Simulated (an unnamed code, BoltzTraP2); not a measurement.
# Band extrema and thermoelectric coefficients of BN

Aim: where do the bands of BN have their extrema, how heavy are electrons and holes, and what Seebeck coefficient follows?

Program: the unnamed code. Level of theory: DFT PBE, scalar-relativistic, plane waves, PAW. Results are calculated unless marked as measured.

The database entry behind the starting cell differs from later determinations by our own check (about 0.3 % short, minor phase), so it need not match the best structure at ambient conditions.

### 1. Starting point

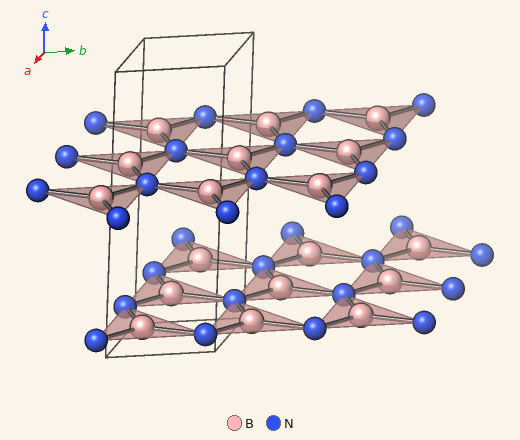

The cell as given, slightly off an axis (boron pink, nitrogen blue). 3×3×1 cells are drawn. Some periodic images of atoms are drawn too.

### 2. A first look on a coarse mesh

A coarse mesh with broad smearing shows cheaply whether there is a gap and how far the cell is from rest. The later settings follow from it.

input.yaml

```yaml
crystal:
  lattice:
    - [2.49824, 0.0, 0.0]
    - [-1.24912, 2.163539, 0.0]
    - [0.0, 0.0, 6.6357]
  atoms:
    - { symbol: B, position: [0.333333, 0.666667, 0.25] }
    - { symbol: B, position: [0.666667, 0.333333, 0.75] }
    - { symbol: "N", position: [0.333333, 0.666667, 0.75] }
    - { symbol: "N", position: [0.666667, 0.333333, 0.25] }
kpoints:
  mp_grid: { grid: [9, 9, 4] }
hamiltonian:
  xc: pbe
scf:
  occupations: { method: gaussian, width: 0.1 }
output:
  forces: true
  stress: true
  eigenvalues: true
```

On the command line:

```console
$ dft run input.yaml --threads 2 --pin off --max-ram 5120MiB --backend cpu --events-out ev --progress --plain --runs-dir out
```

Numbers of over 12 decimals in the logs are rounded to 6 here.

Log:

```text
Warning: the atoms were moved onto the symmetric positions of the space group found under crystal.symmetry.tolerance 1.0e-5 (fractional; no operation is sought that the atoms, as they stand in a round, miss by more than twice it, and no atom is moved by as much as it), and the run uses the moved positions. Before a round's move an operation carried an atom to 2.50e-6 Å from where it should land, the largest such dist [...]
Engine: dft, aarch64-unknown-linux-gnu
Pseudopotentials: kind: paw
Pseudopotential: B, paw, valence charge 3, recommended cutoff 420 eV (normal), B.paw
Pseudopotential: N, paw, valence charge 5, recommended cutoff 420 eV (normal), N.paw
Functional definition: PBE
  parameter kappa = 0.804
  parameter beta = 0.066725
  exchange = pbe_x(kappa = kappa, mu = beta*pi^2/3)
  correlation = pbe_c(beta = beta)
Crystal: 4 atoms, lattice volume = 35.866 Å³
Basis set: ecut = 420 eV, 689 PW (Γ), exchange–correlation on 36×36×90 points (8 copies of the dense FFT grid, shifted against one another)
Bands: 12, of which v1, the nominal top of the filled ones, is band 8 counted from 1 (7 counted from 0)
Symmetry: 24 space group operations
Space group: P63/mmc (ITA 194), of the structure as read, at distance tolerance 3.3e-5 Å
k-points: 36 of 324
Non-local potential: B, projectors of the file, l = 0: 2, l = 1: 2, l = 2: 1
Non-local potential: N, projectors of the file, l = 0: 2, l = 1: 2, l = 2: 1
PAW form: soft (Blöchl's): semilocal exchange-correlation on the pseudo side does not see the compensation charge
PAW one-centre angular grid: B, 110 points (default); XC on 64 Gauss nodes
PAW one-centre angular grid: N, 110 points (default); XC on 64 Gauss nodes
Initial density: superposition of atomic densities (neutral atoms: chi_scale 0, normalization atom), corrected by the library's trained network
Initial wavefunctions: pseudopotential atomic-orbital guess
Functional: x = pbe(κ = 0.804, μ = 0.219515), c = pbe(β = 0.066725)
SCF iter   1: F=—  HF=-1084.800471 eV  |F-HF|=—  |Δ(HF+E_count)|=         —  Δρ=1.47e-3  dr2=2.07e-4  ethr=1.77e-3  ⟨swp⟩=6.5  Hψ=2596  notcnv=0
preconditioner: auto → none  [insulator: Δε(μ)=4.408 eV  Ē_g=15.891 eV  σ=0.100 eV  W_gap=1.00  n_scr=4 (ndim 8)  ℏωp=24.8 eV  f_vac=0.022  D(μ)=0.00/eV (n_scr^D=0)  ε∞_Penn≈3.4]
SCF iter   2: F=—  HF=-1084.801519 eV  |F-HF|=—  |Δ(HF+E_count)|=   1.05e-3  Δρ=7.38e-4  dr2=4.06e-5  ethr=1.30e-6  ⟨swp⟩=2.3  Hψ=986  notcnv=0
SCF iter   3: F=—  HF=-1084.801828 eV  |F-HF|=—  |Δ(HF+E_count)|=   3.09e-4  Δρ=3.22e-4  dr2=8.90e-6  ethr=2.54e-7  ⟨swp⟩=2.0  Hψ=708  notcnv=0
iter 4 did not close the SCF: its close was put off for the readings that it lacked (scf_convergence_deferred on its scf_iter line)
SCF iter   4: F=-1084.801894 eV  HF=-1084.801893 eV  |F-HF|=3.69e-7  |Δ(HF+E_count)|=   6.51e-5  Δρ=2.37e-5  dr2=6.52e-8  ethr=5.56e-8  ⟨swp⟩=2.0  Hψ=716  notcnv=0
iter 5 did not close the SCF: its close was put off for the readings that it lacked (scf_convergence_deferred on its scf_iter line)
SCF iter   5: F=-1084.801894 eV  HF=-1084.801894 eV  |F-HF|=7.79e-9  |Δ(HF+E_count)|=   3.97e-7  Δρ=4.41e-6  dr2=4.17e-9  ethr=4.07e-10  ⟨swp⟩=2.0  Hψ=719  notcnv=0
SCF iter   6: F=-1084.801894 eV  HF=-1084.801894 eV  |F-HF|=1.44e-10  |Δ(HF+E_count)|=   9.80e-9  Δρ=6.24e-7  dr2=9.12e-11  ethr=2.61e-11  ⟨swp⟩=1.4  Hψ=1426  notcnv=0
SCF 1 converged in 6 iterations: F = -1084.801894 eV  dr2 = 9.12e-11
  greatest PAW one-centre occupation: 0.798 electrons in one spin orbital (limit 2), on the N atom at site 3 (counted from 0), in its partial waves of l = 0
SCF converged after 6 iterations
Free energy (F): -1084.801894 eV
Harris-Foulkes:  -1084.801894 eV  (|F-HF|=1.44e-10)
Internal energy: -1084.801894 eV  (E = F + TS)
E sigma→0 (E₀):  -1084.801894 eV
Fermi energy:    6.998902 eV
--- Per-component energies (eV) ---
  E_band       = -37.450010
  E_kinetic    = 367.633521
  E_local      = -693.889911  (includes V_loc(G=0)·N_el)
  E_nonlocal   = 115.818274
  E_hartree    = 223.929338
  E_xc         = -184.630992
  E_vxc        = -229.079894  (∫ρ·V_xc dr)
  E_paw        = -413.731118  (= ΣΔE_a)
  E_vpaw       = -45.791031  (= ΣTr[D̂ρ^β])
  E_aug_tail   = 0.000198  (compensation charges beyond the density's cutoff)
  E_ewald      = -499.931203
  E_smearing   = -0.000000  (= −TS)
  E_closure    = -0.000000  (closes the sum)
  Σ components = -1084.801894   (vs F -1084.801894, Δ=0.00e0)
--- Forces (eV/Å), atoms counted from 1 ---
  atom   1  B      0.00000000    -0.00000000    -0.00000000
  atom   2  B      0.00000000     0.00000000     0.00000000
  atom   3  N      0.00000000    -0.00000000    -0.00000000
  atom   4  N      0.00000000     0.00000000     0.00000000
  max |Σ_I F_I| component: 2.22e-16 eV/Å
--- Stress (GPa, compression-positive) ---
        6.123863       0.000000       0.000000
       -0.000000       6.123863       0.000000
        0.000000       0.000000       2.989155
  P = ⅓ Tr σ = 5.0790 GPa (50.790 kbar)
--- Band table (eV; the first three rows and the last of 36) ---
  k-point 0: bands = [... 4 lower, 3.4723, 3.4723, 3.5094, 3.5094, 10.0608, 15.1420, 16.4271, 16.4271]
  k-point 1: bands = [... 4 lower, 3.4778, 3.4778, 3.5036, 3.5036, 10.7627, 14.2440, 16.4450, 16.4450]
  k-point 2: bands = [... 4 lower, 3.4903, 3.4903, 3.4903, 3.4903, 12.4359, 12.4359, 16.4878, 16.4878]
  k-point 35: bands = [... 4 lower, -2.3641, -2.3641, 4.7929, 4.7929, 9.4565, 9.4565, 16.8378, 16.8378]
```

Elapsed: 0.59 s, on 2 threads of Arm Neoverse V1, shared host; peak memory 0.27 GiB.

The column dr2 measures how far the density is from self-consistency, as an energy; F and HF (Harris–Foulkes) agree once it is small.

This step gave:

```
free energy                         : -1084.8019 eV
pressure                            : 5.079 GPa
energy per atom                     : -271.2005 eV
volume per atom                     : 8.967 Å³
VBM k                               : 0.3333, 0.3333, -0.5
CBM k                               : 0.1111, 0.4444, 0
gap on the ground-state mesh        : 4.413 eV
direct gap on the ground-state mesh : 4.664 eV
```

The cell starts compressed (5.1 GPa), and the mesh shows a gap of 4.41 eV.

[end of part 1 of 6]

[Launcher and loader lines and one remark on files are left out of these logs.]

[Logs are printed without paths, hosts, clocks, repeated set-up lines and the standing remarks that a program may print on its own settings, such as how far it seeks lower states.]

[Hosts, paths, dates, database ids (printed as entryN), source tags and the programs' standing remarks are cut or masked in the printed files.]
